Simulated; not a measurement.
# Formation energy of Al_H in AlH₃

Al on an H site (Al_H) in AlH₃ (Fd3̄m), in a supercell of 64 atoms. The energies are r²SCAN results of an electronic-structure code, at geometries from PBEsol. Formation energies are given under H-rich conditions. The solid line is the lowest formation energy, dotted lines continue each charge state, and the slope is the charge.

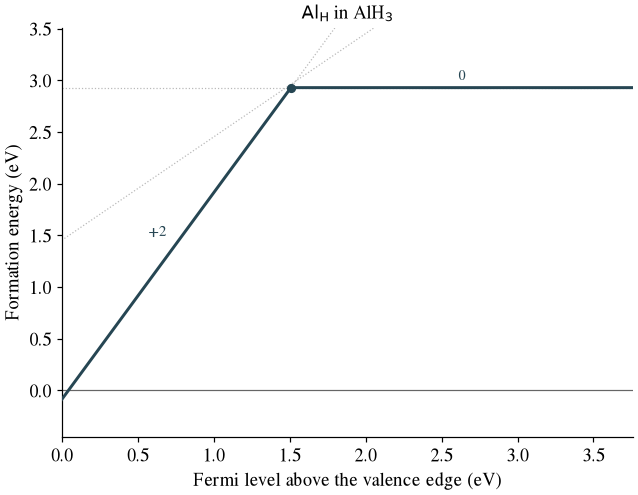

From the valence edge to the conduction edge the lowest charge state goes +2 → 0. The transition level is ε(+2/0) = 1.51 eV, counted from the valence edge. +1 is never the lowest state: the defect goes from +2 straight to 0, which is called negative-U behaviour. The formation energy is negative below about 0.0 eV; the crystal would take up the defect until the Fermi level leaves that range.

Charge states from +2 to −2 were run. In charge states −1 and −2 carriers would sit in a band of the host, so they are left out. The corrections for finite cell size reach 1.30 eV. The gap is 3.76 eV in r²SCAN, as a rule still less than the measured one. The host's structure is taken as given; whether AlH₃ has it at room conditions isn't tested. Each limit is set by that element alone; where another compound of these elements is stable, the true range is narrower.

Unless a measurement is named, the values are calculated.

Measured cost of this study's runs, whether or not they are used above, all on 4 threads of Arm Neoverse V1, shared host:

| run | level | formula | atoms | charge | k-mesh | cutoff | wall time |
| --- | --- | --- | --- | --- | --- | --- | --- |
| SCF | r2SCAN | Al17H47 | 64 | -2 | 1×1×1 | 500 eV | 10 s |
| SCF | r2SCAN, spin-polarised | Al17H47 | 64 | -1 | 1×1×1 | 500 eV | 36 s |
| SCF | r2SCAN | Al17H47 | 64 | 0 | 1×1×1 | 500 eV | 9.6 s |
| SCF | r2SCAN, spin-polarised | Al17H47 | 64 | +1 | 1×1×1 | 500 eV | 35 s |
| SCF | r2SCAN | Al17H47 | 64 | +2 | 1×1×1 | 500 eV | 9.4 s |
| SCF | r2SCAN, spin-polarised | Al17H47 | 64 | -2 | 1×1×1 | 500 eV | 37 s |
| SCF | r2SCAN | AlH3 | 64 | 0 | 1×1×1 | 500 eV | 7.2 s |
| SCF and bands | r2SCAN | AlH3 | 16 | 0 | 6×6×6 | 500 eV | 15 s |
| place-levels (post-processing) | r2SCAN | Al17H47 | 64 | 0 | – | – | 0.39 s |

Each time is that of one step. Some steps read the files of earlier runs, which need not all be listed here.
